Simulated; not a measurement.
# Paramagnetic NMR shifts of K₃Ni₂F₇ against temperature

K₃Ni₂F₇ (space group I4/mmm, No. 139). Its Ni ions each carry a spin of 1, and some of their spin density reaches the other nuclei. That density was computed with PBEsol (U = 4 eV on Ni), relaxed atoms and all moments parallel, and scaled down to the polarisation that a field gives above the ordering temperature, as S(S + 1)/(T − θ), with θ set to zero, which leaves the size of the shifts rough.

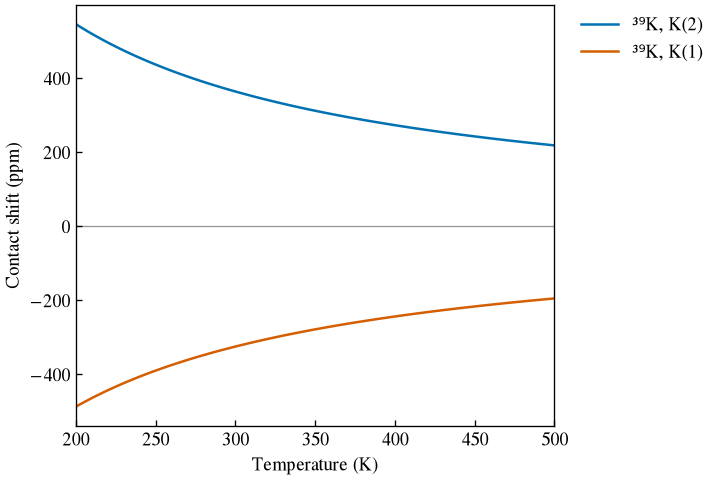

Of the nuclei drawn, K(2) shifts most, from 496 ppm at 220 K to 227 ppm at 480 K. Nearest Ni atoms: four at 3.38 Å from K(2); eight at 3.48 Å from K(1). With θ = 0 each shift is proportional to 1/T, which is Curie's law; couplings between the moments change that. F is not drawn. Where the shift is negative, as on K(1), the spin density at the nucleus points against the moments. Ordinary chemical shifts hardly change with temperature, so such a plot tells the two apart. Orbital shifts and those from an anisotropic g aren't included. Whether K₃Ni₂F₇ takes this structure at room conditions isn't tested here.

Measured cost: 52 s on 4 threads of Arm Neoverse V1, shared host (SCF and fields at the nuclei, PBEsol+U, spin-polarised, K3Ni2F7, 12 atoms, k-mesh 8×8×8, cutoff 420 eV).
